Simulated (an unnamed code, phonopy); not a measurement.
## RbBr: energy less the reference against volume, fitted and tested on a withheld row

The database entry behind the starting cell differs from later determinations by our own check (about 0.5 % short), so it need not match the best structure at ambient conditions.

System: RbBr, 1 Rb and 1 Br in the cell, space group Fm-3m. From the study “RbBr (Fm-3m): a volume series of phonon spectra”.

Method: DFT PBE, scalar-relativistic, plane waves, PAW (unnamed code). Settings shared by all rows: cutoff 420 eV.

The table, with one value held back:

| volume (Å³/atom) | energy less the reference (meV/atom) |
| --- | --- |
| 41.899 | 1.549 |
| 42.547 | 0.381 |
| 43.195 | 0.000 |
| 43.843 | 0.338 |
| 44.491 | ? |
| 45.355 | 3.594 |

**Question.** Fit the rows given and predict the energy less the reference at volume = 44.491 Å³/atom.

**Law.** Energy against volume follows the Birch–Murnaghan form, which is a polynomial in the Eulerian strain: second order (which fixes B′ at 4), a parabola in t = (V/43.843)^(−2/3) − 1. In symbols, E = c0 + c1 t + c2 t², with energy less the reference in meV/atom.

**Fit.** Least squares on 5 rows gives c0 = 0.3311, c1 = -67.8676 and c2 = 3498.82.

```csv
volume (Å³/atom),t,computed,fit,computed − fit
41.899,0.030697,1.549,1.5447,0.0043
42.547,0.020205,0.381,0.3882,-0.0072
43.195,0.0099763,0.000,0.0023,-0.0023
43.843,0,0.338,0.3311,0.0069
45.355,-0.02235,3.594,3.5957,-0.0017
```

The slope vanishes at t = 0.009699, so the minimum lies at V = 43.843 × (1 + t)^(−3/2) = 43.21 Å³/atom. There B = V d²E/dV² = (4/9)(1 + t)² (d²E/dt²) / V = 11.8 GPa.

**Prediction.** At volume = 44.491 Å³/atom, t = -0.0097336, so the law predicts 1.3232 meV/atom. The computed value is 1.337 meV/atom, 0.0138 above the prediction. The row lies between fitted rows, so this is an interpolation. The miss is 2.8 times the rms residual of the fit, 0.0050.

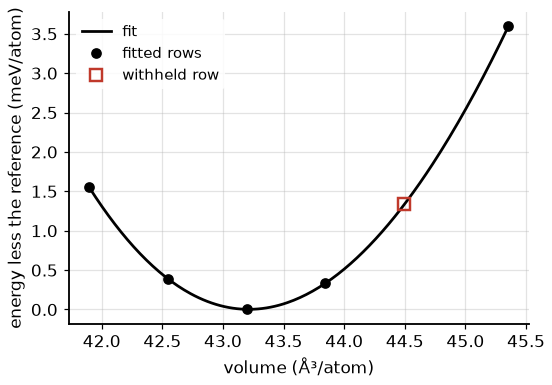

The rows, the fitted law and the withheld row.

Measured cost of this study's runs, whether or not they are used above (unnamed code, PBE, RbBr, 2 atoms, cutoff 420 eV), all on 2 threads of Arm Neoverse V1, shared host:

| run | k-mesh | q-mesh | runs | wall time |
| --- | --- | --- | --- | --- |
| SCF | 4×4×4 | – | 1 | 1.1 s |
| cell relaxation | 6×6×6 | – | 1 | 3.6 s |
| cell relaxation | 8×8×8 | – | 1 | 2.5 s |
| DFPT phonons | 8×8×8 | 4×4×4 | 6 | 3.4 to 3.6 min each |
| SCF | 8×8×8 | – | 5 | 1.1 to 1.5 s each |

[Logs are printed without paths, hosts, clocks, repeated set-up lines and the standing remarks that a program may print on its own settings, such as how far it seeks lower states.]

[Hosts, paths, dates, database ids (printed as entryN), source tags and the programs' standing remarks are cut or masked in the printed files.]

[A step with changed settings may run another functional than the one named; its input shows which.]
